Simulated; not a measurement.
System: PbSe, space group Cmcm (No. 63), 4 atoms in the primitive cell, relaxed with r2SCAN+rVV10; a = 6.37 Å, b = 6.37 Å, c = 4.43 Å, α = 90.00°, β = 90.00°, γ = 140.76°. Starting point: r2SCAN, built-in PAW set, no spin polarisation, no spin-orbit coupling, 4×4×4 k mesh, 500 eV cutoff, fixed occupations. Many-body step: G0W0 with empty bands 184, screening cutoff 80 eV and frequency treatment contour deformation.

In r2SCAN the smallest gap over these k points is 1.40 eV, with direct gaps of 1.87 eV at Z, 2.00 eV at Y and 2.08 eV at S.

What does G0W0 give?

Answer. Over the k points that were corrected, the smallest gap goes from 1.40 eV in r2SCAN (Z to Y) to 1.51 eV in G0W0 (Z to Y), a change of +0.11 eV (+8 %). Counted from the valence top, the lowest empty level moves by +0.12 eV at Z, +0.11 eV at Y and +0.15 eV at S; over the 15 points that were corrected the shifts run from −0.02 to +0.23 eV: a spread of 0.25 eV on a mean of 0.15 eV, so one scissor shift doesn't describe this level. Only two empty levels a point were corrected, so a higher one could drop under them. The quasiparticle weight (renormalisation factor) lies between 0.74 and 0.79 for the top filled and first empty levels.

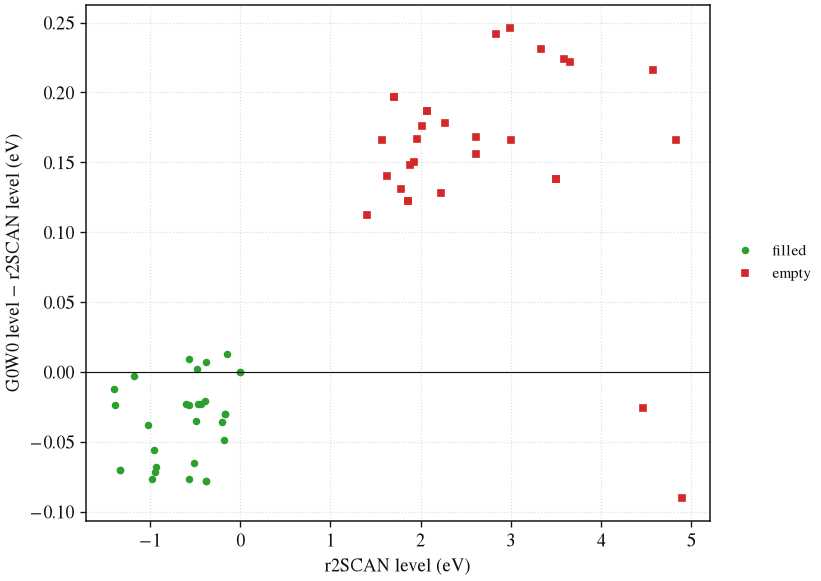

Change of each level from r2SCAN to G0W0 against its r2SCAN energy, both sets counted from their own valence top.

| k point | r2SCAN direct gap (eV) | G0W0 direct gap (eV) |
| --- | --- | --- |
| Z | 1.87 | 1.99 |
| Y | 2.00 | 2.14 |
| S | 2.08 | 2.26 |

Spin-orbit coupling is left out, which matters for Pb and Se. The k mesh is thin for GW. The PAW data sets were made with another functional. The usual form of PbSe is rocksalt. Bands, cutoffs and mesh are finite, so these values aren't at the basis limit.

Time and hardware: the run behind this (4 atoms in its input) took 3.5 min (wall time) on 2 threads of Arm Neoverse V2, with a peak memory of 0.94 GiB. Command: `dft run input.yaml --threads 2 --pin off --max-ram 3686MiB --backend cpu --events-out ev --progress --plain --runs-dir out`. The host was shared, and the program was a development build.
